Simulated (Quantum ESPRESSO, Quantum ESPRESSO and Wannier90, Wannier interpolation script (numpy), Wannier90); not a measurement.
# Turning the moments of BeCo

The moments of BeCo are set along different axes. Does the Hall vector follow them, and does its size change?

Program: Quantum ESPRESSO and Wannier90. Level of theory: PBE, plane waves, spinors with spin–orbit coupling; Wannier interpolation. Results are calculated unless marked as measured.

## 1. The structure

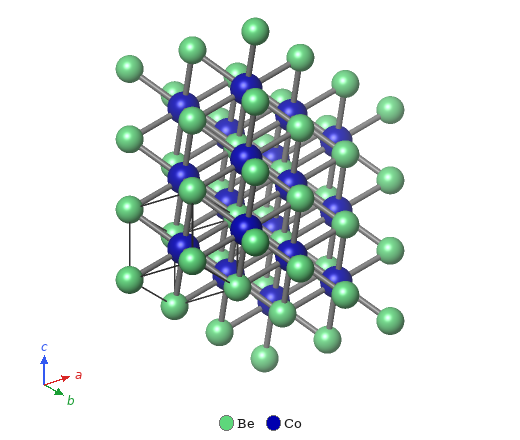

The cell as given, from a free direction (beryllium green, cobalt blue). 2×3×3 cells are drawn. Some periodic images of atoms are drawn too.

The cell is taken from the Crystallography Open Database. 

## 2. Self-consistent run, Quantum ESPRESSO

Without spin–orbit coupling the anomalous Hall conductivity of a collinear magnet vanishes, so the run uses two-component states. It also sets the energy scale for the windows of the Wannier step. With the coupling on, the direction of the moments lowers the symmetry and decides which components may be finite.

Starting order: parallel moments, majority spin along (0.00, 0.00, 1.00).

Input file scf.in:

```
&control
  calculation = 'scf', prefix = 'w', outdir = './tmp', pseudo_dir = './pseudo'
/
&system
  ibrav = 0, nat = 2, ntyp = 2
  ecutwfc = 82
  occupations = 'smearing', smearing = 'fd', degauss = 0.003675
  nbnd = 39
  noncolin = .true., lspinorb = .true.
  starting_magnetization(2) = 0.176, angle1(2) = 0.0000, angle2(2) = 0.0000
/
&electrons
  conv_thr = 1e-09, mixing_beta = 0.4, mixing_mode = 'plain', electron_maxstep = 100
/
CELL_PARAMETERS angstrom
 2.60600000 0.00000000 0.00000000
 0.00000000 2.60600000 0.00000000
 0.00000000 0.00000000 2.60600000
ATOMIC_SPECIES
 Be 1.0 Be.upf
 Co 1.0 Co.upf
ATOMIC_POSITIONS crystal
 Be 0.00000000 0.00000000 0.00000000
 Co 0.50000000 0.50000000 0.50000000
K_POINTS automatic
 8 8 8 0 0 0
```

Started as:

```sh
> OMP_NUM_THREADS=1 mpirun -n 4 pw.x -nk 4 -in scf.in > scf.out
```

Log:

```text
[excerpt: banner, timings and solver notes left out]
Program PWSCF v.7.5 starts
     bravais-lattice index     =            0
     lattice parameter (alat)  =       4.9246  a.u.
     unit-cell volume          =     119.4318 (a.u.)^3
     number of atoms/cell      =            2
     number of atomic types    =            2
     number of electrons       =        21.00
     number of Kohn-Sham states=           39
[...]
Called by *egterg:
     Called by h_psi:
                                        0.00s GPU  (     764 calls)
     General routines
     Parallel routines
=------------------------------------------------------------------------------=
   JOB DONE.
=------------------------------------------------------------------------------=
=------------------------------------------------------------------------------=
   JOB DONE.
=------------------------------------------------------------------------------=
[key lines of the parts left out:]
total magnetization       =    -0.00    -0.00     0.43 Bohr mag/cell
!    total energy              =    -333.98194980 Ry
the Fermi energy is    15.0891 ev
convergence has been achieved in  12 iterations
```

Elapsed: 35 s, on 4 MPI ranks of Arm Neoverse V2, shared host; 2.3 min of CPU time.

Read from the output:

```
Fermi energy           : 15.09 eV
magnetization          : 0, 0, 0.43 μB
absolute magnetization : 0.52 μB
```

The largest moment ends at 0.47 μB, far under the largest typed one.

## 3. Non-self-consistent run

This interface needs every point of a uniform mesh, without symmetry, and many empty states for the outer window.

Input file nscf.in:

```
&control
  calculation = 'nscf', prefix = 'w', outdir = './tmp', pseudo_dir = './pseudo', verbosity = 'low'
/
&system
  ibrav = 0, nat = 2, ntyp = 2
  ecutwfc = 82
  occupations = 'smearing', smearing = 'fd', degauss = 0.003675
  nbnd = 64
  noncolin = .true., lspinorb = .true.
  starting_magnetization(2) = 0.176, angle1(2) = 0.0000, angle2(2) = 0.0000
  nosym = .true., noinv = .true.
/
&electrons
  conv_thr = 1e-09, mixing_beta = 0.4, mixing_mode = 'plain', electron_maxstep = 100, diago_full_acc = .true.
/
CELL_PARAMETERS angstrom
 2.60600000 0.00000000 0.00000000
 0.00000000 2.60600000 0.00000000
 0.00000000 0.00000000 2.60600000
ATOMIC_SPECIES
 Be 1.0 Be.upf
 Co 1.0 Co.upf
ATOMIC_POSITIONS crystal
 Be 0.00000000 0.00000000 0.00000000
 Co 0.50000000 0.50000000 0.50000000
K_POINTS crystal
125
 0.0000000000 0.0000000000 0.0000000000 0.00800000
 0.0000000000 0.0000000000 0.2000000000 0.00800000
 0.0000000000 0.0000000000 0.4000000000 0.00800000
 ... (the rest of the uniform mesh)
```

Started as:

```sh
> OMP_NUM_THREADS=1 mpirun -n 4 pw.x -nk 4 -in nscf.in > nscf.out
```

Log:

```text
[excerpt: banner, timings and solver notes left out]
[banner, memory and clock lines left out]
     bravais-lattice index     =            0
     lattice parameter (alat)  =       4.9246  a.u.
     unit-cell volume          =     119.4318 (a.u.)^3
     number of atoms/cell      =            2
     number of atomic types    =            2
     number of electrons       =        21.00
     number of Kohn-Sham states=           64
     kinetic-energy cutoff     =      82.0000  Ry
     charge density cutoff     =     328.0000  Ry
[...]
new r_m :   0.3572 (alat units)  1.7593 (a.u.) for type    2
     The potential is recalculated from file :
     ./tmp/w.save/charge-density
     Starting wfcs are   24 randomized atomic wfcs +   40 random wfcs
     Band Structure Calculation
     End of band structure calculation
     Number of k-points >= 100: set verbosity='high' to print the bands.
     the Fermi energy is    15.1136 ev
     (compare with:    15.0891 eV, computed in scf)
     XML data file, pseudopotentials, collected wavefunctions
                                        0.00s GPU  (     916 calls)
                                        0.00s GPU  (     916 calls)
```

Elapsed: 62 s, on 4 MPI ranks.

## 4. The interface to Wannier90

Overlaps between neighbouring points give spreads and the position operator; the spin matrices serve the spin current.

Input file pw2wan.in:

```
&inputpp
  outdir = './tmp', prefix = 'w', seedname = 'w'
  write_mmn = .true., write_amn = .true., write_spn = .true., spn_formatted = .true.
/
```

Started as:

```sh
> OMP_NUM_THREADS=1 mpirun -n 4 pw2wannier90.x -in pw2wan.in > pw2wannier90.out
```

Log:

```text
[excerpt: banner, timings and solver notes left out]
[banner, memory and clock lines left out]
     Reading nscf_save data
     ./tmp/w.save/
     IMPORTANT: XC functional enforced from input :
     Exchange-correlation= PBE
                           (   1   4   3   4   0   0   0)
     Any further DFT definition will be discarded
     Please, verify this is what you really want
     Reading collected, re-writing distributed wavefunctions
      Spin CASE ( non-collinear )
  Wannier mode is: standalone
  -----------------
  *** Reading nnkp
  -----------------
[...]
0.000000    0.000000    0.000000  1  1  1    1.000000
[... cut ...]
  *** Compute  A projections
  Number of local k points =      125
  AMN calculated
  ---------------
  *** Compute  M
  ---------------
  Number of local k points =      125
  MMN calculated
  ------------------
  *** Compute  Spin
  ------------------
  Number of local k points =      125
  SPIN calculated
  *** Orbital terms are not computed
  *** SHC terms are not computed
  ----------------
  *** Write bands
  ----------------
  *** Plot info is not printed
  *** Parity info is not printed
  ------------
  *** Stop pp
  ------------
     Internal routines:
     Internal routines:
```

It took 18 s on 4 MPI ranks.

## 5. Subspace and localisation

Wannier90 first disentangles the subspace, then fixes the gauge.

Input file w.win:

```
num_wann = 26
num_bands = 54
exclude_bands = 1-10
dis_win_max = 65.1
dis_froz_max = 18.09
dis_num_iter = 200
dis_conv_tol = 1e-7
dis_mix_ratio = 0.8
num_iter = 200
conv_tol = 1e-6
conv_window = 4
num_print_cycles = 50
guiding_centres = true
spinors = true
spn_formatted = true
write_u_matrices = true
begin projections
f=0.000000,0.000000,0.000000:s;p
f=0.500000,0.500000,0.500000:s;p;d
end projections
begin unit_cell_cart
ang
 2.60600000 0.00000000 0.00000000
 0.00000000 2.60600000 0.00000000
 0.00000000 0.00000000 2.60600000
end unit_cell_cart
begin atoms_frac
Be 0.00000000 0.00000000 0.00000000
Co 0.50000000 0.50000000 0.50000000
end atoms_frac
mp_grid = 5 5 5
begin kpoints
 0.0000000000 0.0000000000 0.0000000000
 0.0000000000 0.0000000000 0.2000000000
 0.0000000000 0.0000000000 0.4000000000
 ... (the rest of the uniform mesh)
end kpoints
```

Started as:

```sh
> OMP_NUM_THREADS=1 mpirun -n 4 wannier90.x w > wannier90.out
```

Log:

```text
[excerpt: banners, tables of k-points and intermediate centres left out]
                                    SYSTEM
                                    ------
                              Lattice Vectors (Ang)
                    a_1     2.606000   0.000000   0.000000
                    a_2     0.000000   2.606000   0.000000
                    a_3     0.000000   0.000000   2.606000
                   Unit Cell Volume:      17.69796  (Ang^3)
                        Reciprocal-Space Vectors (Ang^-1)
                    b_1     2.411046   0.000000   0.000000
[...]
 All done: wannier90 exiting
```

Hardware: 4 MPI ranks.

Numbers from this step:

```yaml
gauge_invariant_spread: 13.61 Å²
diagonal_spread: 0.003057 Å²
off_diagonal_spread: 4.061 Å²
total_spread: 17.67 Å²
```

## 6. Interpolation on dense meshes

The Berry curvature peaks sharply where spin–orbit coupling splits states near the Fermi energy, so the sum is repeated on finer meshes, and a temperature smooths the occupation step.

A script takes Wannier90's subspace and gauge as they are, with no iterations of its own, and reads the exact spin matrices. Pairs of states closer than 0.02 eV are damped in the spin and orbital sums (the key broadening serves the optics alone). Meshes are rounded to multiples of the Wannier mesh, and the results are averaged over the point group, which imposes its zeros and equalities. The key l_leaves_out drops the listed p shells from the orbital operator. Vectors are given as (σ_yz, σ_zx, σ_xy). The axis is that of the majority spin, which the programs print as a positive magnetization (up less down electrons); the magnetic moment of electrons points against their spin, so papers that count along it give the other sign.

Input file berry.in:

```
seed = w
model = wannier90
reduce_mesh = true
fermi_energy = 15.08907
temperature = 200
threads = 4
electrons = 11
moments = -0.000 0.000 -0.027  0.000 0.000 0.467
meshes = 40 40 40  80 80 80  120 120 120
outer_window = 5.27 65.1
frozen_window = 5.27 18.09
l_leaves_out = 2 4  # p shells of the metals
broadening = 0.1
plane = -0.5 -0.5 -0.0  1 0 0  0 1 0
plane_points = 61
node_window = 0.2
node_mesh = 14
```

Started as:

```sh
> python berry.py berry.in
```

Log:

```text
Wannier interpolation of Berry-phase quantities

 bands 54, functions 26, k-points 125 (5 5 5), neighbours 6
 states in the outer window: 48 to 53; frozen: 12 to 14
 subspace: Omega_I = 13.6052 A^2 [...]; least singular value of the projections 3.12e-01; [...]; share on the trial orbitals 0.9831
 total spread 17.6691 A^2
   n      centre (A)                     spread (A^2)
   1    0.3075    0.1292   -0.2420     0.6465
   2    0.2483   -0.2147    0.2333     0.6542
   3    0.0561    0.1087    0.3937     0.6461
   4    0.0714   -0.0817   -0.3875     0.6541
   5   -0.3698    0.1175   -0.1392     0.6462
   6   -0.3824   -0.0914    0.0855     0.6540
[...]
sums are averaged over 16 operations of the point group (8 with time reversal)
 Fermi level of the model for 11 electrons at 200 K: 15.0645 eV (-25 meV from the typed one)
 model ready after 11 s

 anomalous Hall conductivity at the Fermi level (S/cm)
   mesh            T = 0: yz          zx          xy    |  T: yz          zx          xy       seconds   points summed
   40   40   40          0.0         0.0       219.9  |         0.0         0.0       221.0      21.7     64000
   80   80   80          0.0         0.0       320.0  |         0.0         0.0       219.4      17.6     50625
  120  120  120          0.0         0.0       215.8  |         0.0         0.0       219.7      55.3    147875
 mesh 40 40 40: spin Hall z:xy x:yz y:zx     139.5     328.5     178.0; orbital    1456.7    1481.0    1555.4; Nernst   0.000   0.000  -0.111
 mesh 80 80 80: spin Hall z:xy x:yz y:zx     124.1     299.1     176.0; orbital    1458.3    1480.6    1554.2; Nernst   0.000   0.000   0.048
 mesh 120 120 120: spin Hall z:xy x:yz y:zx     125.1     291.0     171.4; orbital    1455.6    1477.7    1553.0; Nernst   0.000   0.000  -0.019
 largest part removed by the averaging on the shifted mesh 40 40 40 (noise of model and mesh): ahc 2, shc 18, ohc 10

 at the Fermi level, T = 200 K: states below 11.000, density of states 1.882 /eV a cell
 anomalous Nernst conductivity yz zx xy (A/(m K)):     0.000     0.000    -0.019
 plasma energies xx yy zz (eV):    6.686    6.686    6.694
 spin moment of the model (muB):    0.000    0.000    0.432
 orbital moment about the atoms (muB):   0.0000   0.0000   0.0387
 spin Hall conductivity ((hbar/e) S/cm); rows current, columns field
   x         0.0        0.0        0.0
             0.0        0.0      291.0
             0.0     -171.4        0.0
   y         0.0        0.0     -291.0
             0.0        0.0        0.0
           171.4        0.0        0.0
   z         0.0      125.1        0.0
          -125.1        0.0        0.0
             0.0        0.0        0.0
 orbital (atom-centred) Hall conductivity ((hbar/e) S/cm); rows current, columns field
   x         0.0        0.0        0.0
             0.0        0.0     1477.7
             0.0    -1553.0        0.0
   y         0.0        0.0    -1477.7
             0.0        0.0        0.0
          1553.0        0.0        0.0
   z         0.0     1455.6        0.0
         -1455.6        0.0        0.0
             0.0        0.0        0.0
[...]
curvature map on 61 x 61 points: largest |Omega| x y z (A^2)        7.9        8.0       10.5

 touching points of neighbouring bands within 0.2 eV: 9 found (7 s; the search isn't exhaustive)
    k (fractional)              lower band  E-EF (eV)  Chern number
   0.0571   0.0502  -0.0001       10       0.144 line or unresolved
   0.0316   0.1735   0.0018       10      -0.167 line or unresolved
  -0.3381  -0.3826  -0.4996        8      -0.031 line or unresolved
  -0.1161  -0.2210  -0.4976       11      -0.182 line or unresolved
  -0.1965  -0.1346  -0.4999       11      -0.167 line or unresolved
  -0.3403   0.3859   0.4998        8      -0.008 line or unresolved
   0.0533   0.0539   0.0000       10       0.144 line or unresolved
  -0.1920   0.1386   0.4986       11      -0.165 line or unresolved
   0.1331  -0.1985  -0.4974       11      -0.167 line or unresolved

 done after 117 s
```

The job ended after 2 min (4 threads; peak memory 0.4 GiB).

The model could not be held against a path, so its sums are not taken as properties.

This step gave:

- least singular value of the projections: 0.3124

## 7. The state with spin–orbit coupling, Quantum ESPRESSO

The moments are set along another axis, and the chain is run anew.

Starting order: parallel moments, majority spin along (0.58, 0.58, 0.58).

Changes to scf.in since step 2:

```diff
@@ -9,3 +9,3 @@
   noncolin = .true., lspinorb = .true.
-  starting_magnetization(2) = 0.176, angle1(2) = 0.0000, angle2(2) = 0.0000
+  starting_magnetization(2) = 0.176, angle1(2) = 54.7356, angle2(2) = 45.0000
 /
```

Started as:

```sh
> OMP_NUM_THREADS=1 mpirun -n 4 pw.x -nk 4 -in scf.in > scf.out
```

Log:

```text
[excerpt: banner, timings and solver notes left out]
[banner, memory and clock lines left out]
     bravais-lattice index     =            0
     lattice parameter (alat)  =       4.9246  a.u.
     unit-cell volume          =     119.4318 (a.u.)^3
     number of atoms/cell      =            2
     number of atomic types    =            2
     number of electrons       =        21.00
[...]
xc contribution           =     -60.99264027 Ry
     ewald contribution        =    -197.87065406 Ry
     total magnetization       =     0.25     0.25     0.25 Bohr mag/cell
     absolute magnetization    =     0.52 Bohr mag/cell
     convergence has been achieved in  12 iterations
     XML data file, charge density, pseudopotentials, collected wavefunctions
                                        0.00s GPU  (     688 calls)
                                        0.00s GPU  (     688 calls)
[key lines of the parts left out:]
!    total energy              =    -333.98194982 Ry
the Fermi energy is    15.0891 ev
```

The job ended after 33 s (4 MPI ranks; 2.2 min of CPU time).

Numbers from this step:

| Item | Value |
| --- | --- |
| Fermi energy | 15.09 eV |
| magnetization | 0.25, 0.25, 0.25 μB |
| absolute magnetization | 0.52 μB |

The largest moment ends at 0.47 μB, far under the largest typed one.

(Continued in part 2 of 2.)

[Logs and program files are shortened in this print: banners, set-up blocks, solver, clock and traceback lines can be left out without a mark of their own.]

[Logs are printed without paths, hosts, clocks, repeated set-up lines and the standing remarks that a program may print on its own settings, such as how far it seeks lower states.]

[Hosts, paths, dates, database ids (printed as entryN), source tags and the programs' standing remarks are cut or masked in the printed files.]

[Where a cell is said to come from a database of computed structures, the database is the Materials Project.]

[Lattice constants of own cells that a recipe calls measured were typed without a cited source.]
